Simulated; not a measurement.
**F_i (4-fold void) (+1) in a 64-atom cell of BaSnF6 (R-3)**

Wanted: the geometry of F_i (4-fold void) at charge +1 in BaSnF6 (R-3), and the states that it brings. We take a cell of 64 host atoms with 1 F put in.

Program: an electronic-structure code. Level of theory: plane-wave PAW DFT, PBEsol; relaxation and single points of a defect supercell at fixed charge in a uniform background. Results are calculated unless marked as measured.

### Step 1. Set-up

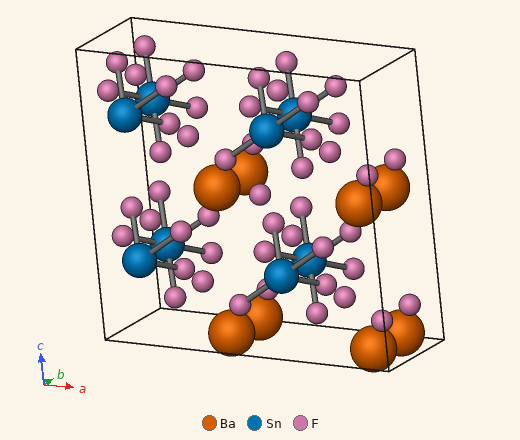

The cell as given, from a free direction (barium orange, tin blue, fluorine pink). Bonds to atoms that aren't drawn are left out.

The cell holds 65 atoms: 8 Ba, 8 Sn and 49 F. Cell: a = 9.874 Å, b = 9.874 Å, c = 9.874 Å, α = 97.5°, β = 97.5°, γ = 97.5°. It derives from BaSnF6 (space group R-3). Nearest the centre at fractional (0.116, 0.167, 0.471): F65 at 0.00 Å, F16 at 1.90 Å, F3 at 1.94 Å, Ba9 at 1.96 Å, F12 at 1.99 Å, F37 at 2.23 Å, F6 at 2.28 Å, Sn2 at 2.84 Å. The cell carries charge +1.

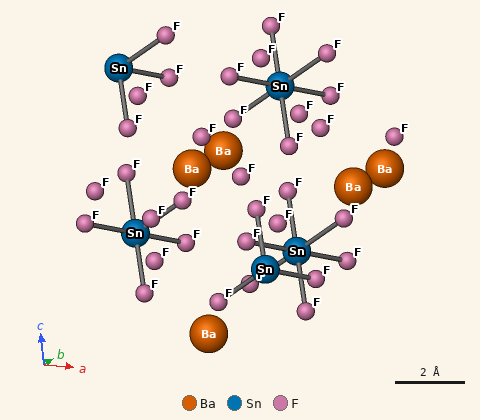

The atoms within 5 Å of the centre. Bonds to atoms that aren't drawn are left out.

As a file:

```xyz
65
Lattice="7.4210 4.2845 4.9054 -7.4210 4.2845 4.9054 0.0000 -8.5691 4.9054" Properties=species:S:1:pos:R:3 pbc="T T T"
Ba    0.0000    0.0000    0.0000
Sn    0.0000    0.0000    3.6791
F     0.3280   -1.5173    2.4463
F     1.1500    1.0427    2.4463
F     1.4780   -0.4746    4.9118
F    -1.1500   -1.0427    4.9118
F    -0.3280    1.5173    4.9118
F    -1.4780    0.4746    2.4463
Ba    0.0000   -4.2845    2.4527
Sn    0.0000   -4.2845    6.1318
F     0.3280   -5.8018    4.8990
F     1.1500   -3.2418    4.8990
F     1.4780   -4.7591    7.3646
F    -1.1500   -5.3272    7.3646
F    -0.3280   -2.7673    7.3646
F    -1.4780   -3.8100    4.8990
Ba   -3.7105    2.1423    2.4527
Sn   -3.7105    2.1423    6.1318
F    -3.3825    0.6250    4.8990
F    -2.5605    3.1850    4.8990
F    -2.2325    1.6677    7.3646
F    -4.8605    1.0996    7.3646
F    -4.0385    3.6596    7.3646
F    -5.1885    2.6168    4.8990
Ba   -3.7105   -2.1423    4.9054
Sn   -3.7105   -2.1423    8.5845
F    -3.3825   -3.6596    7.3518
F    -2.5605   -1.0996    7.3518
F    -2.2325   -2.6168    9.8173
F    -4.8605   -3.1850    9.8173
F    -4.0385   -0.6250    9.8173
F    -5.1885   -1.6677    7.3518
Ba    3.7105    2.1423    2.4527
Sn    3.7105    2.1423    6.1318
F     4.0385    0.6250    4.8990
F     4.8605    3.1850    4.8990
F     5.1885    1.6677    7.3646
F     2.5605    1.0996    7.3646
F     3.3825    3.6596    7.3646
F     2.2325    2.6168    4.8990
Ba    3.7105   -2.1423    4.9054
Sn    3.7105   -2.1423    8.5845
F     4.0385   -3.6596    7.3518
F     4.8605   -1.0996    7.3518
F     5.1885   -2.6168    9.8173
F     2.5605   -3.1850    9.8173
F     3.3825   -0.6250    9.8173
F     2.2325   -1.6677    7.3518
Ba    0.0000    4.2845    4.9054
Sn    0.0000    4.2845    8.5845
F     0.3280    2.7673    7.3518
F     1.1500    5.3272    7.3518
F     1.4780    3.8100    9.8173
F    -1.1500    3.2418    9.8173
F    -0.3280    5.8018    9.8173
F    -1.4780    4.7591    7.3518
Ba    0.0000    0.0000    7.3582
Sn    0.0000    0.0000   11.0372
F     0.3280   -1.5173    9.8045
F     1.1500    1.0427    9.8045
F     1.4780   -0.4746   12.2700
F    -1.1500   -1.0427   12.2700
F    -0.3280    1.5173   12.2700
F    -1.4780    0.4746    9.8045
F    -0.3833   -2.8184    3.6973
```

The host's dielectric constants go in as inputs: (2.44, 2.44, 2.55) for the electrons alone, (10.54, 10.54, 10.08) with the ions, from a response run on this crystal (DFPT, PBEsol) at that run's own cell.

The cell's shortest repeat is 9.9 Å.

The run is spin-polarised, with the moment locked to 2 μB.

### Step 2. Relaxation, PBEsol

Each atom starts 0.05 Å or so off its site in a random direction. Forces are taken at one point at (¼, ¼, ¼). The cell holds 1 electron fewer than the neutral one, with a uniform background that keeps it neutral on the whole. The moment is locked at 2 μB to get this spin state; other moments, where tried, are runs of their own.

The input, qp1_M2.relax/input.yaml:

```yaml
crystal:
  lattice:
    - [3.71051528, 2.14226698, 2.45272063]
    - [-3.71051528, 2.14226698, 2.45272063]
    - [0.0, -4.28453401, 2.45272058]
  atoms:
    - { symbol: Ba, position: [0.0, 0.0, 0.0] }
    - { symbol: Sn, position: [0.5, 0.5, 0.5] }
    - { symbol: F, position: [0.25862019, 0.17021854, 0.56854978] }
    - { symbol: F, position: [0.56854978, 0.25862019, 0.17021854] }
    - { symbol: F, position: [0.82978146, 0.43145022, 0.74137981] }
    - { symbol: F, position: [0.43145022, 0.74137981, 0.82978146] }
    - { symbol: F, position: [0.74137981, 0.82978146, 0.43145022] }
    - { symbol: F, position: [0.17021854, 0.56854978, 0.25862019] }
  supercell: [2, 2, 2]
  defects:
    - { interstitial: { symbol: F, position: [0.11578, 0.167432, 0.470505] } }
total_charge: 1
basis:
  ecutwfc: 420
  xc_grid: 2
hamiltonian:
  xc: pbesol
kpoints:
  mp_grid: { grid: [1, 1, 1], shift: [0.25, 0.25, 0.25] }
magnetization:
  spin_polarized: true
  initial_magnetization: 2
  spin_locking: { lock_magnetization: hard }
scf:
  occupations: { method: fixed }
  max_iter: 100
output:
  forces: true
  charged_corrections:
    epsilon: [2.44, 2.44, 2.55]
    static_epsilon: [10.54, 10.54, 10.08]
relax:
  f_tol: 0.02
  max_steps: 80
  random_displacement: { amplitude: 0.05, seed: 4572 }
checkpoint:
  write: "../qp1_M2.relax.run"
  compress: false
  write_wavefunctions: true
  write_every: 100000
```

The run is started by

```bash
$ dft run input.yaml --threads 4 --pin off --max-ram 7536MiB --backend cpu --events-out ev --progress --plain --runs-dir out
```

Numbers of over 12 decimals in the logs are rounded to 6 here.

Output:

```text
[... repeated set-up lines and file paths are left out, and long positions are rounded to six places ...]
Engine: dft, aarch64-unknown-linux-gnu
Pseudopotentials: kind: paw
Pseudopotential: Ba, paw, valence charge 10, recommended cutoff 420 eV (normal), Ba.paw
Pseudopotential: Sn, paw, valence charge 14, recommended cutoff 420 eV (normal), Sn.paw
Pseudopotential: F, paw, valence charge 7, recommended cutoff 420 eV (normal), F.paw
Functional definition: PBEsol
  exchange = pbesol_x
  correlation = pbesol_c
Crystal: 65 atoms, lattice volume = 935.830 Å³
Basis set: ecut = 420 eV, 18341 PW (Γ), exchange–correlation on 144×144×144 points (8 copies of the dense FFT grid, shifted against one another)
Bands: 333, of which v1, the nominal top of the filled ones, is band 267 counted from 1 (266 counted from 0)
Symmetry: 1 space group operations
k-points: 1
Non-local potential: Ba, projectors of the file, l = 0: 3, l = 1: 2, l = 2: 2, l = 3: 2
Non-local potential: Sn, projectors of the file, l = 0: 2, l = 1: 2, l = 2: 2, l = 3: 2
Non-local potential: F, projectors of the file, l = 0: 2, l = 1: 2, l = 2: 1
PAW form: soft (Blöchl's): semilocal exchange-correlation on the pseudo side does not see the compensation charge
PAW frozen core: Ba, regenerated for the run's functional, and the local potential with it (the file was generated under x = pbe(κ = 0.804, μ = 0.219515), c = pbe(β = 0.066725))
PAW frozen core: Sn, regenerated for the run's functional, and the local potential with it (the file was generated under x = pbe(κ = 0.804, μ = 0.219515), c = pbe(β = 0.066725))
PAW frozen core: F, regenerated for the run's functional, and the local potential with it (the file was generated under x = pbe(κ = 0.804, μ = 0.219515), c = pbe(β = 0.066725))
PAW one-centre angular grid: Ba, 194 points (default); XC on 64 Gauss nodes
PAW one-centre angular grid: Sn, 590 points (default); XC on 64 Gauss nodes
PAW one-centre angular grid: F, 110 points (default); XC on 64 Gauss nodes
Initial density: superposition of atomic densities (chi_scale 0.1, normalization cell, long waves kept (reshape's long-wave potential 0.22 eV rms))
Starting moments: Σ|m| = 2 μB on 65 of 65 sites
Initial wavefunctions: pseudopotential atomic-orbital guess
Functional: x = pbesol(κ = 0.804, μ = 0.123457), c = pbesol(β = 0.046)
SCF iter   1: F=—  HF=-133819.884281 eV  |F-HF|=—  |Δ(HF+E_count)|=         —  Δρ=6.12e-2 (↑5.23e-2 ↓6.12e-2)  dr2=1.11e2  dr2_m=1.99e0  M=2.000 μB ∫|m|=2.169 μB  β_m=0.30  ethr=3.10e-3  ⟨swp⟩=6.0  Hψ=2518  notcnv=0  defer=120
preconditioner: auto → Resta (q_TF=auto, 2.485 Å⁻¹)  ε∞=3.7  [insulator: Δε(μ)=1.026 eV  Ē_g=16.779 eV  n_scr=230 (ndim 8)  ℏωp=27.6 eV  f_vac=0.000  ε∞_Penn≈3.7]
spin=Collinear: Resta preconditioning applied to the charge; magnetization (m = ρ↑ − ρ↓) channel mixes plain (no charge-response kernel on spin).
SCF iter   2: F=—  HF=-133795.154444 eV  |F-HF|=—  |Δ(HF+E_count)|=    2.47e1  Δρ=3.04e-2 (↑2.68e-2 ↓3.04e-2)  dr2=3.38e1  dr2_m=1.06e0  M=2.000 μB ∫|m|=2.231 μB  β_m=0.44  ethr=3.10e-3  ⟨swp⟩=4.0  Hψ=1268  notcnv=0  defer=124
SCF iter   3: F=—  HF=-133783.872159 eV  |F-HF|=—  |Δ(HF+E_count)|=    1.13e1  Δρ=2.50e-2 (↑1.03e-2 ↓2.50e-2)  dr2=1.09e1  dr2_m=1.10e0  M=2.000 μB ∫|m|=2.182 μB  β_m=0.57  ethr=3.10e-3  ⟨swp⟩=3.5  Hψ=1159  notcnv=0  defer=127
SCF iter   4: F=—  HF=-133782.932884 eV  |F-HF|=—  |Δ(HF+E_count)|=   9.39e-1  Δρ=2.58e-2 (↑1.02e-2 ↓2.58e-2)  dr2=9.88e0  dr2_m=7.78e-1  M=2.000 μB ∫|m|=2.176 μB  β_m=0.48  ethr=2.04e-3  ⟨swp⟩=3.5  Hψ=1164  notcnv=0  defer=127
SCF iter   5: F=—  HF=-133781.276362 eV  |F-HF|=—  |Δ(HF+E_count)|=    1.66e0  Δρ=2.46e-2 (↑3.41e-3 ↓2.46e-2)  dr2=7.45e0  dr2_m=1.21e0  M=2.000 μB ∫|m|=2.235 μB  β_m=0.45  ethr=1.85e-3  ⟨swp⟩=3.0  Hψ=1244  notcnv=0  defer=127
SCF iter   6: F=—  HF=-133780.988159 eV  |F-HF|=—  |Δ(HF+E_count)|=   2.88e-1  Δρ=1.46e-2 (↑3.43e-3 ↓1.46e-2)  dr2=2.17e0  dr2_m=3.73e-1  M=2.000 μB ∫|m|=2.176 μB  β_m=0.46  ethr=1.39e-3  ⟨swp⟩=2.5  Hψ=559  notcnv=0  defer=126
SCF iter   7: F=—  HF=-133780.780996 eV  |F-HF|=—  |Δ(HF+E_count)|=   2.07e-1  Δρ=1.52e-2 (↑2.28e-3 ↓1.52e-2)  dr2=3.03e0  dr2_m=4.96e-1  M=2.000 μB ∫|m|=2.211 μB  β_m=0.52  ethr=4.06e-4  ⟨swp⟩=2.5  Hψ=1126  notcnv=0  defer=127
SCF iter   8: F=—  HF=-133780.782539 eV  |F-HF|=—  |Δ(HF+E_count)|=   1.54e-3  Δρ=1.10e-2 (↑2.70e-3 ↓1.10e-2)  dr2=1.25e0  dr2_m=2.36e-1  M=2.000 μB ∫|m|=2.169 μB  β_m=0.48  ethr=4.06e-4  ⟨swp⟩=2.5  Hψ=770  notcnv=0  defer=128
SCF iter   9: F=—  HF=-133780.710375 eV  |F-HF|=—  |Δ(HF+E_count)|=   7.22e-2  Δρ=7.57e-3 (↑9.55e-4 ↓7.57e-3)  dr2=5.79e-1  dr2_m=1.16e-1  M=2.000 μB ∫|m|=2.162 μB  β_m=0.57  ethr=2.34e-4  ⟨swp⟩=2.0  Hψ=720  notcnv=0  defer=128
SCF iter  10: F=—  HF=-133780.682092 eV  |F-HF|=—  |Δ(HF+E_count)|=   2.83e-2  Δρ=4.93e-3 (↑5.79e-4 ↓4.93e-3)  dr2=1.68e-1  dr2_m=5.04e-2  M=2.000 μB ∫|m|=2.147 μB  β_m=0.61  ethr=1.08e-4  ⟨swp⟩=2.5  Hψ=791  notcnv=0  defer=128
SCF iter  11: F=—  HF=-133780.675877 eV  |F-HF|=—  |Δ(HF+E_count)|=   6.22e-3  Δρ=2.91e-3 (↑5.08e-4 ↓2.91e-3)  dr2=8.11e-2  dr2_m=1.76e-2  M=2.000 μB ∫|m|=2.145 μB  β_m=0.74  ethr=3.14e-5  ⟨swp⟩=2.5  Hψ=824  notcnv=0  defer=128
SCF iter  12: F=—  HF=-133780.675851 eV  |F-HF|=—  |Δ(HF+E_count)|=   2.58e-5  Δρ=3.10e-3 (↑5.33e-4 ↓3.10e-3)  dr2=1.12e-1  dr2_m=1.89e-2  M=2.000 μB ∫|m|=2.144 μB  β_m=0.62  ethr=1.52e-5  ⟨swp⟩=2.5  Hψ=1037  notcnv=0  defer=128
SCF iter  13: F=—  HF=-133780.668141 eV  |F-HF|=—  |Δ(HF+E_count)|=   7.71e-3  Δρ=2.79e-3 (↑1.93e-4 ↓2.79e-3)  dr2=7.21e-2  dr2_m=1.61e-2  M=2.000 μB ∫|m|=2.140 μB  β_m=0.50  ethr=1.52e-5  ⟨swp⟩=2.5  Hψ=831  notcnv=0  defer=128
SCF iter  14: F=—  HF=-133780.667084 eV  |F-HF|=—  |Δ(HF+E_count)|=   1.06e-3  Δρ=1.53e-3 (↑8.34e-5 ↓1.53e-3)  dr2=2.65e-2  dr2_m=5.11e-3  M=2.000 μB ∫|m|=2.139 μB  β_m=0.48  ethr=1.35e-5  ⟨swp⟩=2.0  Hψ=554  notcnv=0  defer=128
SCF iter  15: F=—  HF=-133780.667218 eV  |F-HF|=—  |Δ(HF+E_count)|=   1.35e-4  Δρ=4.20e-3 (↑1.06e-4 ↓4.20e-3)  dr2=1.77e-1  dr2_m=3.73e-2  M=2.000 μB ∫|m|=2.143 μB  β_m=0.29  ethr=4.97e-6  ⟨swp⟩=1.0  Hψ=633  notcnv=0  defer=128  recentre
SCF iter  16: F=—  HF=-133780.665852 eV  |F-HF|=—  |Δ(HF+E_count)|=   1.37e-3  Δρ=1.65e-3 (↑1.24e-4 ↓1.65e-3)  dr2=2.07e-2  dr2_m=5.82e-3  M=2.000 μB ∫|m|=2.138 μB  β_m=0.37  ethr=4.97e-6  ⟨swp⟩=1.0  Hψ=634  notcnv=0  defer=127
SCF iter  17: F=—  HF=-133780.665596 eV  |F-HF|=—  |Δ(HF+E_count)|=   2.55e-4  Δρ=1.60e-3 (↑8.92e-5 ↓1.60e-3)  dr2=2.22e-2  dr2_m=5.47e-3  M=2.000 μB ∫|m|=2.138 μB  β_m=0.42  ethr=3.87e-6  ⟨swp⟩=1.0  Hψ=551  notcnv=0  defer=126
[...]
relax step  13: F+E_penalty+E_count = -133783.78126071 eV  Δ(F+E_penalty+E_count) = -2.580e-3 eV  max|allowed force component| = 3.826e-2 eV/Å  Δτ_max = 0.0326 Å  (8 SCF iters, dr2 threshold 5.27e-6 eV, accepted)
relax step  14: F+E_penalty+E_count = -133783.77298526 eV  Δ(F+E_penalty+E_count) = +8.275e-3 eV  max|allowed force component| = 1.292e-1 eV/Å  Δτ_max = 0.0799 Å  (12 SCF iters, rejected (line search))
relax step  15: F+E_penalty+E_count = -133783.78210768 eV  Δ(F+E_penalty+E_count) = -8.470e-4 eV  max|allowed force component| = 2.128e-2 eV/Å  Δτ_max = 0.0253 Å  (13 SCF iters, accepted)
SCF iter   1: F=—  HF=-133783.781857 eV  |F-HF|=—  |Δ(HF+E_count)|=         —  Δρ=1.11e-3 (↑4.60e-4 ↓1.11e-3)  dr2=5.93e-3  dr2_m=3.28e-3  M=2.000 μB ∫|m|=2.152 μB  β_m=0.30  ethr=3.12e-5  ⟨swp⟩=4.0  Hψ=1204  notcnv=0  defer=128
SCF iter   2: F=—  HF=-133783.781874 eV  |F-HF|=—  |Δ(HF+E_count)|=   1.76e-5  Δρ=7.49e-4 (↑3.40e-4 ↓7.49e-4)  dr2=2.33e-3  dr2_m=1.56e-3  M=2.000 μB ∫|m|=2.152 μB  β_m=0.40  ethr=1.11e-6  ⟨swp⟩=2.0  Hψ=1091  notcnv=0  defer=128
SCF iter   3: F=—  HF=-133783.782078 eV  |F-HF|=—  |Δ(HF+E_count)|=   2.03e-4  Δρ=5.58e-4 (↑2.11e-4 ↓5.58e-4)  dr2=1.93e-3  dr2_m=8.47e-4  M=2.000 μB ∫|m|=2.152 μB  β_m=0.47  ethr=4.36e-7  ⟨swp⟩=2.5  Hψ=1023  notcnv=0  defer=119
SCF iter   4: F=—  HF=-133783.782200 eV  |F-HF|=—  |Δ(HF+E_count)|=   1.22e-4  Δρ=1.30e-4 (↑6.27e-5 ↓1.30e-4)  dr2=1.88e-4  dr2_m=3.62e-5  M=2.000 μB ∫|m|=2.152 μB  β_m=0.43  ethr=3.62e-7  ⟨swp⟩=2.0  Hψ=1030  notcnv=0  defer=119
SCF iter   5: F=—  HF=-133783.782190 eV  |F-HF|=—  |Δ(HF+E_count)|=   9.53e-6  Δρ=4.75e-5 (↑3.81e-5 ↓4.75e-5)  dr2=2.83e-5  dr2_m=6.35e-6  M=2.000 μB ∫|m|=2.152 μB  β_m=0.50  ethr=3.52e-8  ⟨swp⟩=2.0  Hψ=979  notcnv=0  defer=119
SCF iter   6: F=—  HF=-133783.782590 eV  |F-HF|=—  |Δ(HF+E_count)|=   3.99e-4  Δρ=3.29e-5 (↑1.72e-5 ↓3.29e-5)  dr2=1.31e-5  dr2_m=1.75e-6  M=2.000 μB ∫|m|=2.152 μB  β_m=0.45  ethr=5.30e-9  ⟨swp⟩=2.0  Hψ=979  notcnv=0  defer=119
SCF iter   7: F=—  HF=-133783.782589 eV  |F-HF|=—  |Δ(HF+E_count)|=   9.59e-7  Δρ=1.19e-5 (↑4.78e-6 ↓1.19e-5)  dr2=1.76e-6  dr2_m=2.56e-7  M=2.000 μB ∫|m|=2.152 μB  β_m=0.44  ethr=2.45e-9  ⟨swp⟩=2.0  Hψ=937  notcnv=0  defer=119
SCF iter   8: F=—  HF=-133783.782589 eV  |F-HF|=—  |Δ(HF+E_count)|=   2.21e-8  Δρ=4.89e-6 (↑3.03e-6 ↓4.89e-6)  dr2=4.21e-7  dr2_m=2.82e-8  M=2.000 μB ∫|m|=2.152 μB  β_m=0.48  ethr=3.29e-10  ⟨swp⟩=2.0  Hψ=1020  notcnv=0  defer=119
SCF iter   9: F=—  HF=-133783.782589 eV  |F-HF|=—  |Δ(HF+E_count)|=   6.24e-8  Δρ=2.99e-6 (↑1.44e-6 ↓2.99e-6)  dr2=1.28e-7  dr2_m=1.50e-8  M=2.000 μB ∫|m|=2.152 μB  β_m=0.49  ethr=7.88e-11  ⟨swp⟩=2.0  Hψ=898  notcnv=0  defer=119
SCF iter  10: F=-133783.782589 eV  HF=-133783.782589 eV  |F-HF|=9.02e-10  |Δ(HF+E_count)|=   3.28e-8  Δρ=1.32e-6 (↑9.89e-7 ↓1.32e-6)  dr2=3.34e-8  dr2_m=2.20e-9  M=2.000 μB ∫|m|=2.152 μB  ethr=1.87e-11  ⟨swp⟩=3.5  Hψ=1735  notcnv=0
SCF 16 converged in 10 iterations: F = -133783.782589 eV  dr2 = 3.34e-8
relax step  16: F+E_penalty+E_count = -133783.78258878 eV  Δ(F+E_penalty+E_count) = -4.811e-4 eV  max|allowed force component| = 1.320e-2 eV/Å  Δτ_max = 0.0115 Å  (10 SCF iters, accepted)
NSCF: frozen V_eff on 1 k-points
the band table was solved once a step of the walk had ended and its energy, with any forces and stress, was formed, with the checks that follow a solve (2965 applications of the Hamiltonian). They found nothing against the state; [...]
SCF converged after 10 iterations
Stability checked in part: among states of this total moment the steps that led to this state did not find it unstable. No probe was made; neither looks for a lower state of another moment (fixed_total_moment; see scf.lower_state_search)
Magnetization: 2.0000 μB (268.0000 up, 266.0000 down)
Absolute magnetization: 2.1536 μB (∫|ρ↑−ρ↓|, with the PAW one-centre terms)
Spin contamination: 0.0042 ħ² per cell (⟨S²⟩ above its minimum at these occupations)
Per-site moments (μB) at R_I (Å): [(0.00186831, 1.129757), (-0.00155525, 0.809008), (0.293098, 0.843870), [... 62 left out ...]
Free energy (F): -133783.782589 eV
Harris-Foulkes:  -133783.782589 eV  (|F-HF|=9.02e-10)
Internal energy: -133783.782589 eV  (E = F + TS)
E sigma→0 (E₀):  -133783.782589 eV
Fermi energy:    3.423256 (↑ 3.396192, ↓ 3.423256) eV
--- Per-component energies (eV) ---
  E_band       = -2815.260412
  E_kinetic    = 12940.856051
  E_local      = -40496.383760  (includes V_loc(G=0)·N_el)
  E_nonlocal   = 3862.334977
  E_hartree    = 17087.564230
  E_xc         = -8180.272520
  E_vxc        = -6782.827796  (∫ρ·V_xc dr)
  E_paw        = -83232.964622  (= ΣΔE_a)
  E_vpaw       = -6514.468174  (= ΣTr[D̂ρ^β])
  E_aug_tail   = 0.099122  (compensation charges beyond the density's cutoff)
  E_ewald      = -35770.585939
  E_core_change = 5.569872  (= ΣΔE_core)
  E_smearing   = -0.000000  (= −TS)
  E_closure    = -0.000000  (closes the sum)
  E_deformation_potential = 14.491096  (in the stress; not in F)
  Σ components = -133783.782589   (vs F -133783.782589, Δ=0.00e0)
--- Forces (eV/Å), atoms counted from 1 ---
  atom   1  Ba    -0.00159809    -0.00621628    -0.00961467
  atom   2  Sn     0.01029055     0.00956615     0.00793092
  atom   3  F      0.00217229    -0.01030449     0.00183251
  [... 2 atoms left out ...]
  atom   6  F     -0.00480603     0.00015543    -0.00058926
  [... 2 atoms left out ...]
  atom   9  Ba    -0.00132640    -0.00472968    -0.00636856
  atom  10  Sn     0.00508119     0.00564564    -0.01248634
  [... 1 atom left out ...]
  atom  12  F     -0.00180577    -0.00013475    -0.00057303
  [... 3 atoms left out ...]
  atom  16  F     -0.00371935    -0.00158981     0.00023617
  [... 5 atoms left out ...]
  atom  22  F      0.00233192    -0.00017077    -0.00087050
  [... 14 atoms left out ...]
  atom  37  F     -0.00149165    -0.00232182    -0.00226990
  [... 27 atoms left out ...]
  atom  65  F      0.00108613     0.00705860    -0.00833334
  max |Σ_I F_I| component: 1.48e-4 eV/Å
--- Charged-cell corrections in eV (Makov–Payne, q = +1.000 e, ε = [10.540, 10.540, 10.080]) ---
  F (periodic)     = -133783.782589  (uncorrected; the corrections below are reported, never added to it)
  E_corr1          = +0.201651  (monopole, q²α_M/2ε̄L, of the cell on which ε is isotropic)
  F Makov-Payne    = -133783.580938  (F + E_corr1; no measured alignment; for a localised charge, not one spread in a band: unchecked)
  no potential alignment in this run, which stands beside a crystal: run the host's input off dft write-host-input, and read the two finished runs by dft place-levels (neither reads a slab, a wire or a sheet, whose cell leaves a vacuum)
--- Band table (eV) ---
  k-point 0 ↑: bands = ["-19.5588", "-19.4677", "-19.4401", "-19.4353", [... 325 left out ...] "14.9884", "15.1747", "15.2693", "15.2858"]
  k-point 0 ↓: bands = ["-19.5062", "-19.4641", "-19.4368", "-19.4313", [... 325 left out ...] "14.9953", "15.1834", "15.2731", "15.2929"]
--- Relaxed structure (16 steps of the walk, 13 accepted, 0 SCFs on fresh bases) ---
  F+E_penalty+E_count = -133783.78258878 eV   max|allowed force component| = 1.320e-2 eV/Å
  atoms:
    - { symbol: Ba, position: [-0.008379, -0.003161, -0.003654] }
    - { symbol: Sn, position: [0.254539, 0.259097, 0.237117] }
    - { symbol: F, position: [0.141473, 0.079916, 0.267996] }
    [... 2 atoms left out ...]
    - { symbol: F, position: [0.211785, 0.392173, 0.392017] }
    [... 2 atoms left out ...]
    - { symbol: Ba, position: [-0.019295, -0.018707, 0.506660] }
    - { symbol: Sn, position: [0.251234, 0.251002, 0.765864] }
    [... 1 atom left out ...]
    - { symbol: F, position: [0.298064, 0.111477, 0.611958] }
    [... 3 atoms left out ...]
    - { symbol: F, position: [0.091713, 0.291815, 0.637483] }
    [... 5 atoms left out ...]
    - { symbol: F, position: [0.211550, 0.874182, 0.414277] }
    [... 14 atoms left out ...]
    - { symbol: F, position: [0.916323, 0.212430, 0.370678] }
    [... 27 atoms left out ...]
    - { symbol: F, position: [0.172202, 0.181636, 0.466178] }
```

Wall time 12 min (4 threads of Arm Neoverse V1, shared host); peak memory 3.4 GiB; 48 min of CPU time.

(Part 1 of 2 ends here.)

[Logs are printed without paths, hosts, clocks, repeated set-up lines and the standing remarks that a program may print on its own settings, such as how far it seeks lower states.]

[Hosts, paths, dates, database ids (printed as entryN), source tags and the programs' standing remarks are cut or masked in the printed files.]

[A defect's name tells the site on which it was built; relaxed atoms can leave that site.]

[For some hosts the program warned that the k-mesh of the response run may be too coarse for force constants and the static dielectric constant; such warnings are not shown here.]
